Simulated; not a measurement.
**One shape, several levels: triplet AlCl**

Aim: a comparison of 6 runs (UHF/aug-cc-pVTZ, U-r2SCAN0/aug-cc-pVTZ, U-wB97X/aug-cc-pVTZ, UBHLYP/aug-cc-pVTZ, USVWN5/aug-cc-pVTZ, UMP2/aug-cc-pVTZ) of triplet AlCl. 

The calculation is run with an electronic-structure code.

34 further runs of the same task are left out: 34 set aside as unsound or not needed.

**Experimental background.**

For the free AlCl molecule, ultraviolet absorption in laser-ablated gas cooled by helium puts the A¹Π(v′=0) ← X¹Σ⁺(v=0) Q branch of Al³⁵Cl, a peak of overlapping lines, at 38237.4877 ± 0.0005 cm⁻¹ [1]. Laser-induced fluorescence in a cryogenic buffer-gas beam used the same Q transitions, at a nominal wavelength of 261.5 nm [2]. A Dunham fit to the absorption data, which cover only the 0–0 and 1–1 bands, gives a minimum-to-minimum energy Tₑ of 38253.22 ± 0.02 cm⁻¹ [1]. The Q-branch peak lies about 16 cm⁻¹ below this, chiefly because the zero-point energy is smaller in the A state.

For the A state, the fit gives harmonic frequencies ωₑ of 452.54 ± 0.05 cm⁻¹ (Al³⁵Cl) and 447.19 ± 0.05 cm⁻¹ (Al³⁷Cl) [1]; anharmonicity puts the fundamentals about 11 cm⁻¹ lower. The rotational constants Bₑ are 0.24535 ± 0.00002 and 0.23958 ± 0.00002 cm⁻¹, respectively [1]. The equilibrium bond length is reported as 2.1220 Å [1], but Bₑ implies a bond about 0.002 Å longer, so the third decimal is doubtful.

For the a³Π₁ state, two experimental Tₑ values quoted from earlier work are 24593.84 and 24855.46 cm⁻¹ [1]. Their difference is close to the zero-point energy of the triplet state, so the higher value may refer to its v=0 level, counted from the ground-state minimum, rather than to its own minimum. The same two experiments give a³Π₁–a³Π₀ splittings of 65.84 and 62.36 cm⁻¹, and a³Π₂–a³Π₁ splittings of 64.16 and 64.29 cm⁻¹ [1]; the spread is thus much larger for the lower interval.

Sources

[1] "Spectroscopy on the $A^1\Pi \leftarrow X^1\Sigma^+$ Transition of Buffer-Gas Cooled AlCl" (2021, arXiv:2105.01211)
[2] "Low Duty Cycle Pulsed UV Technique for Spectroscopy of Aluminum Monochloride" (2024, arXiv:2406.03483)

The runs below aren't set against these values.

## Step 1: The molecule

The species is AlCl (2 atoms), meant as a triplet with charge 0. As SMILES of the parent species, `[Al][Cl]`. The bond length is the one measured for the parent species. That shape belongs to the parent species and isn't relaxed for this state.

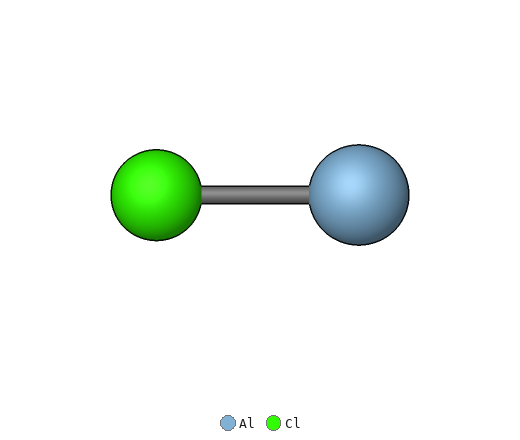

The structure, seen from a chosen angle (aluminium light blue, chlorine green).

## Step 2: A single-point energy at UHF/aug-cc-pVTZ (run 1)

The input, in.yaml:

```yaml
basis:
  gaussian:
    orbitals: aug-cc-pVTZ
crystal:
  periodic: [false, false, false]
  atoms:
    - {symbol: Al, position_ang: [0.000000, 0.000000, 0.000000]}
    - {symbol: Cl, position_ang: [0.000000, 0.000000, 2.130113]}
hamiltonian:
  xc: hf
magnetization:
  spin_polarized: true
  initial_magnetization: 2
accuracy: high
output:
  orbitals: {seedname: orbitals}
```

Launch:

```sh
$ dft run in.yaml --threads 1 --pin off --max-ram 3480MiB --events-out events.jsonl --progress --plain --runs-dir runs
```

Standard output:

```text
Warning: RAYON_NUM_THREADS=1 ignored (pool sized by the plan → 1); use --threads N
Functional definition: HF
  name "HF"
  exchange = exact_x
  correlation = 0
1311 factors; integrals over basis functions are off by at most 4.0e-9 eV
mean field evaluation 1: about -19085.3629 eV, gradient 8.3e0 eV
mean field evaluation 2: about -19085.4687 eV, gradient 8.5e0 eV
mean field evaluation 4: about -19086.8148 eV, gradient 2.2e0 eV
mean field evaluation 8: about -19086.9827 eV, gradient 4.3e-1 eV
mean field evaluation 16: about -19086.9887 eV, gradient 2.3e-5 eV
mean field -19086.98868092 eV, -701.4338963984 hartree, gradient 8.2e-8 eV, S^2 2.002805; 0 other end points of the search recorded, 0 dependent functions left out
reference -19086.98868092 eV, -701.4338963984 hartree; 16, 14 occupied and 84, 86 virtual orbitals, 1311 factors
Total energy: -19086.98868092 eV, -701.4338963984 hartree
```

Wall time 2.8 s (1 thread of AMD EPYC 7R13 (Zen 3), shared host); peak memory 0.24 GiB.

## Step 3: The energy at U-r2SCAN0/aug-cc-pVTZ (run 2)

The input, in.yaml:

```yaml
crystal:
  periodic: [false, false, false]
  atoms:
    - {symbol: Al, position_ang: [0.000000, 0.000000, 0.000000]}
    - {symbol: Cl, position_ang: [0.000000, 0.000000, 2.130113]}
basis:
  gaussian:
    orbitals: aug-cc-pVTZ
hamiltonian:
  xc: {name: r2SCAN0}
accuracy: high
output: {orbitals: {seedname: orbitals}}
magnetization:
  spin_polarized: true
  initial_magnetization: 2
total_charge: 0
```

Launch:

```sh
$ dft run in.yaml --threads 1 --pin off --max-ram 3480MiB --events-out events.jsonl --progress --plain --runs-dir runs
```

Standard output:

```text
Warning: RAYON_NUM_THREADS=1 ignored (pool sized by the plan → 1); use --threads N
Functional definition: r2SCAN0
  name "r2SCAN0"
  parameter a = 0.25
  parameter k0 = 0.174
  parameter k1 = 0.065
  parameter a1 = 4.9479
  exchange = (1 - a)*r2scan_x(k0 = k0, k1 = k1, a1 = a1) + a*exact_x
  correlation = r2scan_c
1311 factors; integrals over basis functions are off by at most 4.0e-9 eV
mean field evaluation 1: about -19116.4744 eV, gradient 9.7e0 eV
mean field evaluation 2: about -19116.6624 eV, gradient 9.9e0 eV
mean field evaluation 4: about -19117.2228 eV, gradient 6.5e-1 eV
mean field evaluation 8: about -19117.2815 eV, gradient 4.1e-2 eV
mean field evaluation 16: about -19117.2816 eV, gradient 2.9e-5 eV
mean field -19117.28156743 eV, -702.5471394444 hartree, gradient 5.3e-8 eV, S^2 2.002402; 0 other end points of the search recorded, 0 dependent functions left out
reference -19117.28157314 eV, -702.5471396540 hartree; 16, 14 occupied and 84, 86 virtual orbitals, 1311 factors
Total energy: -19117.28157314 eV, -702.5471396540 hartree
```

It took 14 s on 1 thread of AMD EPYC 7R13 (Zen 3), shared host; peak memory 0.41 GiB.

Runs 3 to 5 aren't shown in full; the table further down has their settings and results.

## Step 4: A single-point energy at UMP2/aug-cc-pVTZ (run 6)

The input, molecule.yaml:

```yaml
crystal:
  periodic: [false, false, false]
  atoms:
    - {symbol: Al, position_ang: [0.000000, 0.000000, 0.000000]}
    - {symbol: Cl, position_ang: [0.000000, 0.000000, 2.130113]}
basis:
  gaussian: {orbitals: aug-cc-pVTZ}
magnetization: {spin_polarized: true, initial_magnetization: 2}
correlation: {method: mp2, frozen_orbitals: {Al: 5, Cl: 5}}
accuracy: high
```

Launch:

```sh
$ dft run molecule.yaml --threads 1 --pin off --max-ram 3480MiB --events-out events.jsonl --progress --plain --runs-dir runs
```

Standard output, shortened:

```text
Warning: RAYON_NUM_THREADS=1 ignored (pool sized by the plan → 1); use --threads N
[... 2 set-up lines as earlier in the session ...]
[...]
1311 factors; integrals over basis functions are off by at most 4.0e-9 eV
[...]
mean field -19086.98868092 eV, -701.4338963984 hartree, gradient 8.2e-8 eV, S^2 2.002805; 2 other end points of the search recorded, 0 dependent functions left out
10 core orbitals not correlated: weight in the atoms' cores, before any rotation towards them, 1.000 or more for the frozen orbitals, at most 0.000 for the correlated occupied ones
reference -19086.98868092 eV, -701.4338963984 hartree; 6, 4 occupied and 84, 86 virtual orbitals, 1311 factors
second order -6.01595064 eV of doubles, -0.00000000 eV of singles
Total energy: -19093.00463156 eV, -701.6549785065 hartree
```

Wall time 3.9 s (1 thread of AMD EPYC 7R13 (Zen 3), shared host); peak memory 0.24 GiB.

## Step 5: All runs side by side

| run | level | frozen core orbitals | energy (Eh) | HOMO energy (eV) | LUMO energy (eV) | ⟨S²⟩ | wall time |
| --- | --- | --- | --- | --- | --- | --- | --- |
| 1 | UHF/aug-cc-pVTZ | – | -701.433896 | -6.73 | -0.88 | 2.003 | 2.8 s |
| 2 | U-r2SCAN0/aug-cc-pVTZ | – | -702.547140 | -4.44 | -4.17 | 2.002 | 14 s |
| 3 | U-wB97X/aug-cc-pVTZ | – | -702.585881 | -6.24 | -2.90 | 2.002 | 28 s |
| 4 | UBHLYP/aug-cc-pVTZ | – | -702.609403 | -4.97 | -3.93 | 2.002 | 8.7 s |
| 5 | USVWN5/aug-cc-pVTZ | – | -700.072582 | -3.37 | – | 2.001 | 7.2 s |
| 6 | UMP2/aug-cc-pVTZ | 10 | -701.654979 | – | – | 2.003 | 3.9 s |

## Step 6: Outcome

```
                                           quantity          value
                                run 6: total energy  -701.65498 Eh
run 6: correlation energy (10 core orbitals frozen)     -221.1 mEh
           run 6: ⟨S²⟩ of the reference determinant          2.003
```

What this shows: Totals of different functionals can't be ranked against each other. All runs together took 65 s, the longest 28 s.
